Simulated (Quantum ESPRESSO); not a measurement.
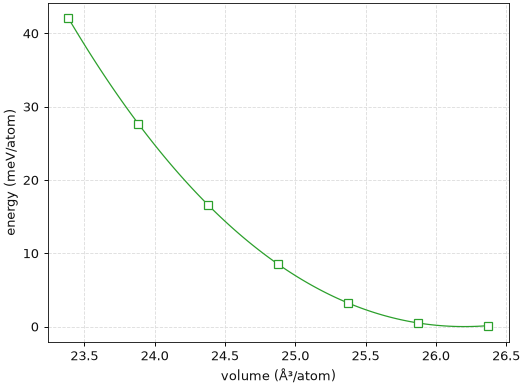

The plot gives the computed energy against volume for KTi₂, space group Fd-3m (No. 227) (cell built by us, not taken from a database).

Structure:
```xyz
6
Lattice="0.0000 4.2104 4.2104 4.2104 0.0000 4.2104 4.2104 4.2104 0.0000" Properties=species:S:1:pos:R:3 pbc="T T T"
K     0.0000    0.0000    0.0000
K     2.1052    2.1052    2.1052
Ti    5.2630    5.2630    5.2630
Ti    5.2630    3.1578    3.1578
Ti    3.1578    5.2630    3.1578
Ti    3.1578    3.1578    5.2630
```

Method: plane-wave DFT, no spin polarisation; energies at scaled volumes of the given cell, shape and fractions fixed, counted from the fit's minimum, third-order Birch-Murnaghan fit (Quantum ESPRESSO 7.5). Level: PBE.

```csv
setting,value
k mesh,3×3×3
occupations,Gaussian
smearing width,0.1 eV
potentials,SSSP 1.3 efficiency PBE
wave cutoff,816.3 eV
density cutoff,6531 eV
```

> What equilibrium volume and bulk modulus follow from the curve?

A third-order Birch–Murnaghan fit gives V0 = 26.20 Å³/atom, B0 = 37.8 GPa and B′ = 3.4.

Keep in mind: coarse k mesh.

The PBE equation of state behind this (6 atoms in its input) took 9.6 min (wall time) on one thread of Intel Xeon 6975P-C (Granite Rapids). The host was shared with other jobs.
